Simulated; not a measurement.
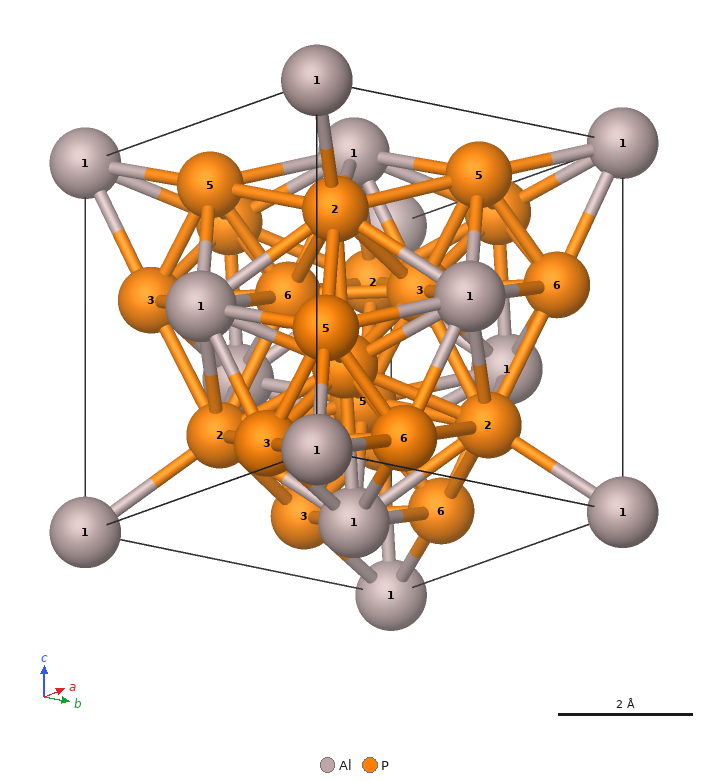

Figure 1. The structure as given in the input (ball-and-stick view of the cell 4 times as large as that of the calculation, set on its symmetry axes, seen at an oblique angle; atoms are numbered from 1 in the order of the input). Near neighbours in the crystal (not all of them lie inside the picture): Al has 16 P at 2.38 to 2.48 Å; P has 4 Al at 2.48 Å and 12 P at 2.37 Å; P has 3 Al at 2.38 Å and 9 P at 1.99 to 2.37 Å.

**Single-point calculation, with input and output: AlP5**

System: AlP5 (F-43m, 6 atoms in the cell).
Method: DFT, PBE, plane waves, PAW, no spin polarisation.

The structure was made by a generator, so it may or may not be a known phase. Some settings of this run were made unusual or wrong on purpose. Figures and captions count atoms from 1; the log counts them from 0 in places.

### Input
```yaml
crystal:
  lattice:
    - [0.0, 2.86714033, 2.86714033]
    - [2.86714033, 0.0, 2.86714033]
    - [2.86714033, 2.86714033, 0.0]
  atoms:
    - { symbol: Al, position: [0.0, 0.0, 0.0] }
    - { symbol: P, position: [0.75, 0.75, 0.75] }
    - { symbol: P, position: [0.3774979947, 0.3774979947, 0.8675060159] }
    - { symbol: P, position: [0.3774979947, 0.8675060159, 0.3774979947] }
    - { symbol: P, position: [0.3774979947, 0.3774979947, 0.3774979947] }
    - { symbol: P, position: [0.8675060159, 0.3774979947, 0.3774979947] }
basis:
  ecutwfc: 420
kpoints:
  mp_grid: { grid: [10, 10, 10] }
hamiltonian:
  xc: pbe
scf:
  occupations: { method: gaussian, width: 0.1 }
  max_iter: 50
output:
  forces: true
  eigenvalues: true
  stress: true
```

Machine: 1 thread of Intel Xeon @ 2.50GHz (Skylake/Cascade Lake), 189 GiB of memory available, shared host.

Command:
```bash
dft run input.yaml --threads 1 --pin off --max-ram 2560MiB --backend cpu --events-out ev --progress --plain --runs-dir out
```

### What the program printed
```
Engine: dft, x86_64-unknown-linux-gnu
Pseudopotentials: kind: paw
Pseudopotential: Al, paw, valence charge 3, recommended cutoff 420 eV (normal), Al.paw
Pseudopotential: P, paw, valence charge 5, recommended cutoff 420 eV (normal), P.paw
Functional definition: PBE
  parameter kappa = 0.804
  parameter beta = 0.06672455060314922
  exchange = pbe_x(kappa = kappa, mu = beta*pi^2/3)
  correlation = pbe_c(beta = beta)
Crystal: 6 atoms, lattice volume = 47.139 Å³
Basis set: ecut = 420 eV, 941 PW (Γ), exchange–correlation on 60×60×60 points (8 copies of the dense FFT grid, shifted against one another)
Bands: 20, of which v1, the nominal top of the filled ones, is band 14 counted from 1 (13 counted from 0)
Symmetry: 24 space group operations
Space group: F-43m (ITA 216), of the structure as read, at distance tolerance 3.6e-5 Å
k-points: 47 of 1000 (time reversal used)
Non-local potential: Al, projectors of the file, l = 0: 2, l = 1: 2, l = 2: 1
Non-local potential: P, projectors of the file, l = 0: 2, l = 1: 2, l = 2: 2
PAW form: soft (Blöchl's): semilocal exchange-correlation on the pseudo side does not see the compensation charge
PAW one-centre angular grid: Al, 110 points (default); XC on 64 Gauss nodes
PAW one-centre angular grid: P, 110 points (default); XC on 64 Gauss nodes
Initial density: superposition of atomic densities (neutral atoms: chi_scale 0, normalization atom), corrected by the library's trained network
Initial wavefunctions: pseudopotential atomic-orbital guess
Functional: x = pbe(κ = 0.804, μ = 0.2195149727645171), c = pbe(β = 0.06672455060314922)
SCF iter   1: F=—  HF=-4295.918638 eV  |F-HF|=—  |Δ(HF+E_count)|=         —  Δρ=1.27e-2  dr2=6.73e-2  ethr=1.77e-3  ⟨swp⟩=8.6  Hψ=6988  notcnv=0  defer=2
preconditioner: auto → Kerker (q_TF=auto, 2.501 Å⁻¹)  [metal: Δε(μ)=0.078 eV  Ē_g=12.981 eV  σ=0.100 eV  W_gap=0.38  n_scr=14 (ndim 8)  ℏωp=28.6 eV  f_vac=0.000  D(μ)=0.89/eV (n_scr^D=0)]
SCF iter   2: F=—  HF=-4295.899717 eV  |F-HF|=—  |Δ(HF+E_count)|=   1.89e-2  Δρ=7.45e-3  dr2=2.24e-2  ethr=2.41e-4  ⟨swp⟩=1.1  Hψ=1319  notcnv=0  defer=5
SCF iter   3: F=—  HF=-4295.892022 eV  |F-HF|=—  |Δ(HF+E_count)|=   7.69e-3  Δρ=7.90e-4  dr2=3.24e-4  ethr=7.99e-5  ⟨swp⟩=2.8  Hψ=1510  notcnv=0  defer=5
SCF iter   4: F=—  HF=-4295.891860 eV  |F-HF|=—  |Δ(HF+E_count)|=   1.62e-4  Δρ=1.59e-4  dr2=1.47e-5  ethr=1.16e-6  ⟨swp⟩=2.7  Hψ=1526  notcnv=0  defer=5
SCF iter   5: F=—  HF=-4295.891864 eV  |F-HF|=—  |Δ(HF+E_count)|=   4.10e-6  Δρ=4.24e-5  dr2=5.36e-7  ethr=5.24e-8  ⟨swp⟩=2.6  Hψ=1436  notcnv=0  defer=6
SCF iter   6: F=-4295.891864 eV  HF=-4295.891864 eV  |F-HF|=3.00e-9  |Δ(HF+E_count)|=   2.48e-7  Δρ=3.98e-6  dr2=5.19e-9  ethr=3.57e-10  ⟨swp⟩=9.2  Hψ=5164  notcnv=0
SCF 1 converged in 6 iterations: F = -4295.891864 eV  dr2 = 5.19e-9
  greatest PAW one-centre occupation: 0.827 electrons in one spin orbital (limit 2), on the P atom at site 1 (counted from 0), in its partial waves of l = 0
```

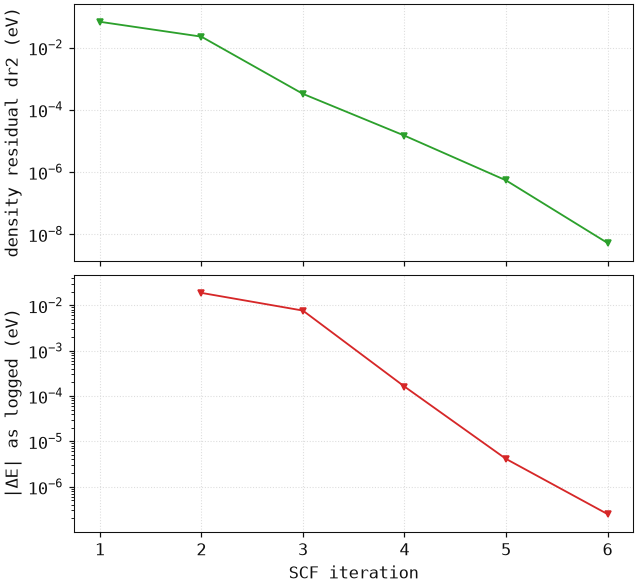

Figure 2. Convergence of the self-consistent field: density residual dr2 and size of the energy change against the SCF iteration. The residual falls at every step.

```
SCF converged after 6 iterations
Free energy (F): -4295.891864 eV
Harris-Foulkes:  -4295.891864 eV  (|F-HF|=3.00e-9)
Internal energy: -4295.887474 eV  (E = F + TS)
E sigma→0 (E₀):  -4295.889669 eV
Entropy (-TS):   -0.004390 eV (-0.732 meV/atom)
Fermi energy:    22.655697 eV
--- Per-component energies (eV) ---
  E_band       = 366.338756
  E_kinetic    = 510.987743
  E_local      = 41.232764  (includes V_loc(G=0)·N_el)
  E_nonlocal   = 183.303618
  E_hartree    = 34.621918
  E_xc         = -394.214965
  E_vxc        = -394.787902  (∫ρ·V_xc dr)
  E_paw        = -3317.152249  (= ΣΔE_a)
  E_vpaw       = -43.641633  (= ΣTr[D̂ρ^β])
  E_aug_tail   = 0.000018  (compensation charges beyond the density's cutoff)
  E_ewald      = -1354.666322
  E_smearing   = -0.004390  (= −TS)
  E_closure    = -0.000000  (closes the sum)
  Σ components = -4295.891864   (vs F -4295.891864, Δ=0.00e0)
--- Forces (eV/Å), atoms counted from 1 ---
  atom   1  Al    -0.00000000     0.00000000    -0.00000000
  atom   2  P     -0.00000000     0.00000000     0.00000000
  atom   3  P      1.72579494     1.72579494    -1.72579494
  atom   4  P      1.72579494    -1.72579494     1.72579494
  atom   5  P     -1.72579494    -1.72579494    -1.72579494
  atom   6  P     -1.72579494     1.72579494     1.72579494
  max |Σ_I F_I| component: 1.33e-15 eV/Å
--- Stress (GPa, compression-positive) ---
      204.054477      -0.000000       0.000000
        0.000000     204.054477       0.000000
        0.000000       0.000000     204.054477
  P = ⅓ Tr σ = 204.0545 GPa (2040.545 kbar)
--- Band table (eV; the first three rows and the last of 47) ---
  k-point 0: bands = ["-1.5313", "7.6412", "10.8321", "10.8321", "10.8321", "11.7127", "12.2178", "12.2178", "12.2178", "15.1900", "15.1900", "17.0639", "17.0639", "17.0639", "21.5960", "29.6661", "29.6661", "30.4912", "30.4912", "30.4912"]
  k-point 1: bands = ["-1.4129", "7.2912", "9.4680", "10.5917", "10.5917", "12.1476", "12.5575", "12.5575", "13.8164", "14.5804", "14.5804", "16.8030", "18.0314", "18.0314", "22.1662", "28.1704", "28.1704", "28.9588", "30.8174", "30.8174"]
  k-point 2: bands = ["-1.0625", "6.1802", "8.4091", "10.2404", "10.2404", "12.6746", "12.6746", "12.7335", "14.4237", "14.4237", "16.1330", "16.5455", "19.7718", "19.7718", "23.5143", "25.8831", "25.8831", "26.7133", "31.0921", "31.0922"]
  k-point 46: bands = ["1.9822", "2.8739", "4.9322", "6.4094", "10.8146", "11.5583", "13.6170", "14.5236", "18.9673", "19.1240", "19.7347", "20.5816", "21.3850", "22.5540", "23.2320", "23.2636", "25.7896", "26.5330", "27.1797", "27.7784"]
```

### Outcome

- outcome: converged
- space group (tolerance 0.01 Å): F-43m (216)
- electrons treated: 28
- free energy: −4295.8919 eV
- Fermi energy: 22.656 eV
- gap on the k-point mesh: none (metallic)
- pressure: 204.05 GPa
- largest force (length of the vector): 2.989 eV/Å
- wall time: 13 s
- peak memory: 0.35 GiB

### Diagnosis

This input holds a deliberate fault: a lattice far too small (`crystal.lattice`). The atoms are squeezed together and the pressure is enormous. The run converged all the same; its numbers are those of the faulty input and shouldn't be used.
